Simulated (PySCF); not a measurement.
**One shape, several levels: OCS (carbonyl sulfide)**

Wanted: a comparison of 6 runs (HF/STO-3G, B3LYP/6-31G*, B2PLYP/def2-TZVP, PBE0/def2-TZVP, SVWN5/def2-TZVP, wB97M-V/def2-TZVP) of OCS (carbonyl sulfide). Input form: a Python script.

Program for the calculation: PySCF 2.14.0.

2 further runs of the same task are left out: 2 set aside as unsound or not needed. Runs told in other sessions of the task aren't counted.

**What is known from experiment.**

Microwave absorption spectroscopy gives ground-state bond lengths of $116 \pm 2$ pm for O–C and $156 \pm 3$ pm for C–S, quoted from earlier work [4]. These margins are unusually wide for microwave work on so small a molecule.

Laser-induced electron diffraction images the molecule within femtoseconds of ionization. For a cold beam of nearly pure ground-state OCS, a fit of scattering theory to the data gives $115 \pm 3$ pm for O–C and $155 \pm 4$ pm for C–S [4]. Both agree with the microwave values within the uncertainties. Freeing the O–S distance in the fit gives 270 pm, which the source takes as a linear molecule without sign of stretching [4].

Infrared spectroscopy of ices gives band positions for OCS in condensed surroundings. The C–O stretch lies at $2049\ \mathrm{cm^{-1}}$ in solid OCS on compact amorphous solid water at 10 K [2], and near $2040\ \mathrm{cm^{-1}}$ for OCS formed in irradiated CO:H$_2$S ice at 6 and 25 K [3]. In irradiated $^{13}$C$^{18}$O:CS$_2$ ice at 7 K, $^{18}$O$^{13}$CS is clearly identified at $1955\ \mathrm{cm^{-1}}$, whereas the $^{18}$OCS feature at $2009\ \mathrm{cm^{-1}}$ overlaps with C$_3$S$_2$ bands [3]. A band at $860\ \mathrm{cm^{-1}}$, seen when OCS and H atoms are codeposited on the water ice at 10 K, is assigned to the C–S stretch [2]. A harmonic calculation on the free molecule should place the C–O stretch higher, because anharmonicity lowers the fundamental by roughly $30\ \mathrm{cm^{-1}}$ and the ice lowers it further.

Infrared measurements in liquid argon give complexation enthalpies, from which energies for the isolated tetrel-bonded complexes are derived with large computed solvation, thermal and zero-point corrections: $-14.1 \pm 0.9$ kJ/mol with trimethylamine and $-13.6 \pm 1.2$ kJ/mol with dimethyl ether [1]. The difference lies within the uncertainties.

The experimental dipole moment, quoted from earlier work, is 0.715 D, described as pointing from O to S [1].

Sources

[1] "A Combined Experimental/Quantum-Chemical Study of Tetrel, Pnictogen, and Chalcogen Bonds of Linear Triatomic Molecules" (2021, doi:10.3390/molecules26226767)
[2] "Successive H-atom addition to solid OCS on compact amorphous solid water" (2021, arXiv:2109.02296)
[3] "Ice origins of OCS and chemistry of CS2-bearing ice mantles" (2024, arXiv:2410.07736)
[4] "Atomic-resolution imaging of carbonyl sulfide by laser-induced electron diffraction" (2019, arXiv:1905.03541)

The runs below aren't set against these values.

## Step 1: Starting point

The species is OCS (3 atoms), meant as a singlet with charge 0. As SMILES, `O=C=S`. Geometry: relaxed at GFN2-xTB.

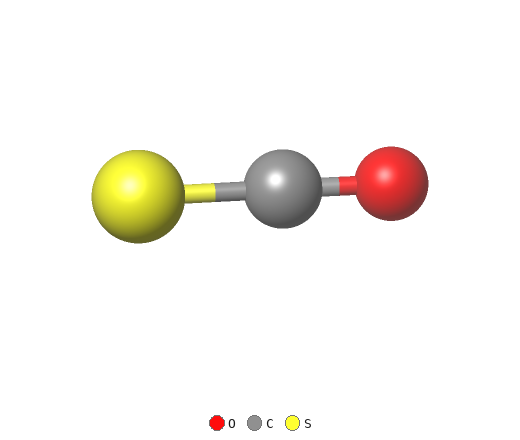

The structure, seen from a chosen angle (oxygen red, carbon grey, sulfur yellow).

## Step 2: A single-point energy at HF/STO-3G (run 1)

run.py reads:

```python
from pyscf import gto, scf

mol = gto.Mole()
mol.atom = [
    ('O', (0.917690, 0.682680, 0.579560)),
    ('C', (0.092740, 0.066300, 0.058350)),
    ('S', (-1.010430, -0.748980, -0.637910)),
]
mol.basis = 'sto-3g'
mol.verbose = 4
mol.charge = 0
mol.max_memory = 1860
mol.build()

myscf = scf.RHF(mol)
myscf.conv_tol = 1e-10
myscf.kernel()
if not myscf.converged:
    myscf = myscf.newton().run(myscf.mo_coeff, myscf.mo_occ)

energy = myscf.e_tot
print('E = %.10f Eh' % energy)
```

On the command line:

```console
$ OMP_NUM_THREADS=1 python run.py
```

The log of the run:

```text
PySCF version 2.14.0

[INPUT] num. atoms = 3
[INPUT] num. electrons = 30
[INPUT] charge = 0
[INPUT] spin (= nelec alpha-beta = 2S) = 0
[INPUT] symmetry False subgroup None
[INPUT] Mole.unit = angstrom
[INPUT] Symbol           X                Y                Z      unit          X                Y                Z       unit  Magmom
[INPUT]  1 O      0.917690000000   0.682680000000   0.579560000000 AA    1.734182767252   1.290078230718   1.095209672753 Bohr   0.0
[INPUT]  2 C      0.092740000000   0.066300000000   0.058350000000 AA    0.175253200792   0.125288842059   0.110265519368 Bohr   0.0
[INPUT]  3 S     -1.010430000000  -0.748980000000  -0.637910000000 AA   -1.909435968044  -1.415367072777  -1.205475192121 Bohr   0.0

nuclear repulsion = 80.187879661178
number of shells = 11
number of NR pGTOs = 57
number of NR cGTOs = 19
basis = sto-3g
ecp = {}

******** <class 'pyscf.scf.hf.RHF'> ********
method = RHF
initial guess = minao
damping factor = 0
level_shift factor = 0
DIIS = <class 'pyscf.scf.diis.CDIIS'>
diis_start_cycle = 1
diis_space = 8
diis_damp = 0
SCF conv_tol = 1e-10
SCF conv_tol_grad = None
SCF max_cycles = 50
direct_scf = True
direct_scf_tol = 1e-13
Set gradient conv threshold to 1e-05
Initial guess from minao.
init E= -504.832728121216
  HOMO = -0.288487108861988  LUMO = 0.175595882002817  gap/eV = 12.62834
cycle= 1 E= -504.270758299418  delta_E= 0.562  |g|= 0.669  |ddm|= 2.82
  HOMO = -0.27176596537894  LUMO = 0.220117061183365  gap/eV = 13.38482
cycle= 2 E= -504.350861360109  delta_E= -0.0801  |g|= 0.443  |ddm|= 1.27
  HOMO = -0.279136554979249  LUMO = 0.278837856404698  gap/eV = 15.18326
cycle= 3 E= -504.402013656289  delta_E= -0.0512  |g|= 0.0337  |ddm|= 0.486
  HOMO = -0.282675891352412  LUMO = 0.289902642224127  gap/eV = 15.58066
cycle= 4 E= -504.402478153737  delta_E= -0.000464  |g|= 0.0214  |ddm|= 0.0845
  HOMO = -0.280521229363741  LUMO = 0.288097112080706  gap/eV = 15.47289
cycle= 5 E= -504.402640238453  delta_E= -0.000162  |g|= 0.00329  |ddm|= 0.0349
  HOMO = -0.28039832349331  LUMO = 0.287485465470843  gap/eV = 15.45290
cycle= 6 E= -504.402647424851  delta_E= -7.19e-06  |g|= 0.000815  |ddm|= 0.0108
  HOMO = -0.280357753156265  LUMO = 0.287632804594699  gap/eV = 15.45581
cycle= 7 E= -504.402647777498  delta_E= -3.53e-07  |g|= 5.6e-05  |ddm|= 0.00272
  HOMO = -0.280352842795127  LUMO = 0.287634141474271  gap/eV = 15.45571
cycle= 8 E= -504.402647779023  delta_E= -1.52e-09  |g|= 9.12e-06  |ddm|= 0.000166
  HOMO = -0.280352842428455  LUMO = 0.287633749987146  gap/eV = 15.45570
cycle= 9 E= -504.40264777907  delta_E= -4.66e-11  |g|= 1.41e-06  |ddm|= 2.83e-05
  HOMO = -0.280352904438612  LUMO = 0.287633518497697  gap/eV = 15.45570
Extra cycle  E= -504.402647779071  delta_E= -1.36e-12  |g|= 5.05e-07  |ddm|= 2.48e-06
converged SCF energy = -504.402647779071
E = -504.4026477791 Eh
```

It took 0.75 s on 1 thread of Arm Neoverse V1, shared host; peak memory 0.099 GiB.

## Step 3: A single-point energy at B3LYP/6-31G(d) (spherical functions) (run 2)

run.py reads:

```python
from pyscf import gto, dft

mol = gto.M(
    atom=[
    ('O', (0.917690, 0.682680, 0.579560)),
    ('C', (0.092740, 0.066300, 0.058350)),
    ('S', (-1.010430, -0.748980, -0.637910)),
],
    charge=0,
    max_memory=1860,
    verbose=3,
    spin=0,
    basis='6-31g*',
)

myscf = dft.RKS(mol)
myscf.xc = 'b3lyp'
myscf.conv_tol = 1e-10
myscf.grids.level = 5
myscf.kernel()
if not myscf.converged:
    myscf = myscf.newton().run(myscf.mo_coeff, myscf.mo_occ)

energy = myscf.e_tot
print('E(%s) = %.9f' % ('B3LYP', energy))
```

On the command line:

```console
$ OMP_NUM_THREADS=1 python run.py
```

The log of the run:

```text
converged SCF energy = -511.529115225554
E(B3LYP) = -511.529115226
```

It took 4.5 s on 1 thread of Arm Neoverse V1, shared host; peak memory 0.26 GiB.

Runs 3 to 5 aren't shown in full; the table further down has their settings and results.

## Step 4: A single-point energy at wB97M-V/def2-TZVP (run 6)

calc.py reads:

```python
from pyscf import gto, dft

molecule = gto.M(
    atom='''
O      0.917690     0.682680     0.579560
C      0.092740     0.066300     0.058350
S     -1.010430    -0.748980    -0.637910
''',
    spin=0,
    basis='def2-tzvp',
    max_memory=1860,
    verbose=4,
)

myscf = dft.RKS(molecule, xc='wb97m-v')
myscf.grids.level = 5
myscf.nlcgrids.level = 1
myscf.conv_tol = 1e-10
myscf.kernel()
if not myscf.converged:
    myscf = myscf.newton().run(myscf.mo_coeff, myscf.mo_occ)

e_tot = myscf.e_tot
print('Final energy', e_tot)
```

On the command line:

```console
$ OMP_NUM_THREADS=1 python calc.py
```

The log of the run:

```text
PySCF version 2.14.0

[INPUT] num. atoms = 3
[INPUT] num. electrons = 30
[INPUT] charge = 0
[INPUT] spin (= nelec alpha-beta = 2S) = 0
[INPUT] symmetry False subgroup None
[INPUT] Mole.unit = angstrom
[INPUT] Symbol           X                Y                Z      unit          X                Y                Z       unit  Magmom
[INPUT]  1 O      0.917690000000   0.682680000000   0.579560000000 AA    1.734182767252   1.290078230718   1.095209672753 Bohr   0.0
[INPUT]  2 C      0.092740000000   0.066300000000   0.058350000000 AA    0.175253200792   0.125288842059   0.110265519368 Bohr   0.0
[INPUT]  3 S     -1.010430000000  -0.748980000000  -0.637910000000 AA   -1.909435968044  -1.415367072777  -1.205475192121 Bohr   0.0

nuclear repulsion = 80.187879661178
number of shells = 35
number of NR pGTOs = 155
number of NR cGTOs = 99
basis = def2-tzvp
ecp = {}

******** <class 'pyscf.dft.rks.RKS'> ********
method = RKS
initial guess = minao
damping factor = 0
level_shift factor = 0
DIIS = <class 'pyscf.scf.diis.CDIIS'>
diis_start_cycle = 1
diis_space = 8
diis_damp = 0
SCF conv_tol = 1e-10
SCF conv_tol_grad = None
SCF max_cycles = 50
direct_scf = True
direct_scf_tol = 1e-13
XC library pyscf.dft.libxc version 7.0.0
    S. Lehtola, C. Steigemann, M. J.T. Oliveira, and M. A.L. Marques.,  SoftwareX 7, 1–5 (2018)
XC functionals = wb97m-v
radial grids:
    Treutler-Ahlrichs [JCP 102, 346 (1995); DOI:10.1063/1.469408] (M4) radial grids

becke partition: Becke, JCP 88, 2547 (1988); DOI:10.1063/1.454033
pruning grids: <function nwchem_prune>
grids dens level: 5
symmetrized grids: False
atomic radii adjust function: <function treutler_atomic_radii_adjust>
** Following is NLC and NLC Grids **
NLC functional = wb97m-v
radial grids:
    Treutler-Ahlrichs [JCP 102, 346 (1995); DOI:10.1063/1.469408] (M4) radial grids

becke partition: Becke, JCP 88, 2547 (1988); DOI:10.1063/1.454033
pruning grids: <function nwchem_prune>
grids dens level: 1
symmetrized grids: False
atomic radii adjust function: <function treutler_atomic_radii_adjust>
small_rho_cutoff = 0
Set gradient conv threshold to 1e-05
[... 1 set-up line as earlier in the session ...]
tot grids = 129008
tot grids = 16680
init E= -512.020109545251
  HOMO = -0.347208802365304  LUMO = -0.00775882837032209  gap/eV = 9.23690
cycle= 1 E= -511.446444090177  delta_E= 0.574  |g|= 0.709  |ddm|= 1.76
  HOMO = -0.391823886354132  LUMO = 0.0147314108023239  gap/eV = 11.06293
cycle= 2 E= -511.353222095432  delta_E= 0.0932  |g|= 1.08  |ddm|= 0.74
  HOMO = -0.397304505543153  LUMO = 0.0437215647698878  gap/eV = 12.00093
cycle= 3 E= -511.550124751001  delta_E= -0.197  |g|= 0.0863  |ddm|= 0.421
  HOMO = -0.397562547463026  LUMO = 0.0565725313738832  gap/eV = 12.35764
cycle= 4 E= -511.551572255415  delta_E= -0.00145  |g|= 0.0471  |ddm|= 0.0796
  HOMO = -0.396751798100683  LUMO = 0.0551163358249463  gap/eV = 12.29596
cycle= 5 E= -511.552035828434  delta_E= -0.000464  |g|= 0.00536  |ddm|= 0.0287
  HOMO = -0.396661028879914  LUMO = 0.0552760229986869  gap/eV = 12.29783
cycle= 6 E= -511.552043104808  delta_E= -7.28e-06  |g|= 0.000739  |ddm|= 0.00537
  HOMO = -0.396623000706546  LUMO = 0.0552224452910956  gap/eV = 12.29534
cycle= 7 E= -511.552043342454  delta_E= -2.38e-07  |g|= 0.000158  |ddm|= 0.00135
  HOMO = -0.396650869085527  LUMO = 0.0551967859546348  gap/eV = 12.29540
cycle= 8 E= -511.552043352156  delta_E= -9.7e-09  |g|= 4.06e-05  |ddm|= 0.00028
  HOMO = -0.396643348318867  LUMO = 0.0552049658643123  gap/eV = 12.29542
cycle= 9 E= -511.552043352602  delta_E= -4.46e-10  |g|= 8.83e-06  |ddm|= 5.89e-05
  HOMO = -0.396644619352923  LUMO = 0.0552042124808261  gap/eV = 12.29543
cycle= 10 E= -511.552043352618  delta_E= -1.58e-11  |g|= 1.58e-06  |ddm|= 1.07e-05
  HOMO = -0.396644337524966  LUMO = 0.0552042671339093  gap/eV = 12.29543
Extra cycle  E= -511.55204335262  delta_E= -2.5e-12  |g|= 1.08e-06  |ddm|= 2.26e-06
converged SCF energy = -511.55204335262
Final energy -511.5520433526204
```

Wall time 40 s (1 thread of Arm Neoverse V1, shared host); peak memory 0.53 GiB.

## Step 5: The series

```csv
run,level,integration grid,frozen core orbitals,energy (Eh),dipole moment (D),HOMO energy (eV),LUMO energy (eV),wall time
1,HF/STO-3G,–,–,-504.402648,0.17,-7.63,7.83,0.75 s
2,B3LYP/6-31G* (spherical functions),5,–,-511.529115,0.49,-8.32,-0.71,4.5 s
3,B2PLYP/def2-TZVP,5,7,-511.401655,0.87,-9.70,0.68,11 s
4,PBE0/def2-TZVP,5,–,-511.337090,0.80,-8.71,-0.77,11 s
5,SVWN5/def2-TZVP,5,–,-509.371371,0.84,-7.64,-1.98,7.2 s
6,wB97M-V/def2-TZVP,5,–,-511.552043,0.79,-10.79,1.50,40 s
```

## Step 6: Summary of results

| quantity | value |
| --- | --- |
| run 6: total energy | -511.55204 Eh |
| run 6: dipole moment | 0.79 D |
| run 6: HOMO energy | -10.79 eV |
| run 6: LUMO energy | 1.50 eV |
| run 6: HOMO–LUMO gap | 12.30 eV |

In words: The dipole moment (its size) runs from 0.17 D (HF/STO-3G) to 0.87 D (B2PLYP/def2-TZVP). The two ends differ in method and basis. A double hybrid's value is that of its SCF part. The HOMO–LUMO gap runs from 5.66 eV (SVWN5/def2-TZVP) to 15.46 eV (HF/STO-3G). Totals of different functionals can't be ranked against each other. In run 1 the basis is minimal, so the values are rough. All runs together took 74 s, the longest 40 s.
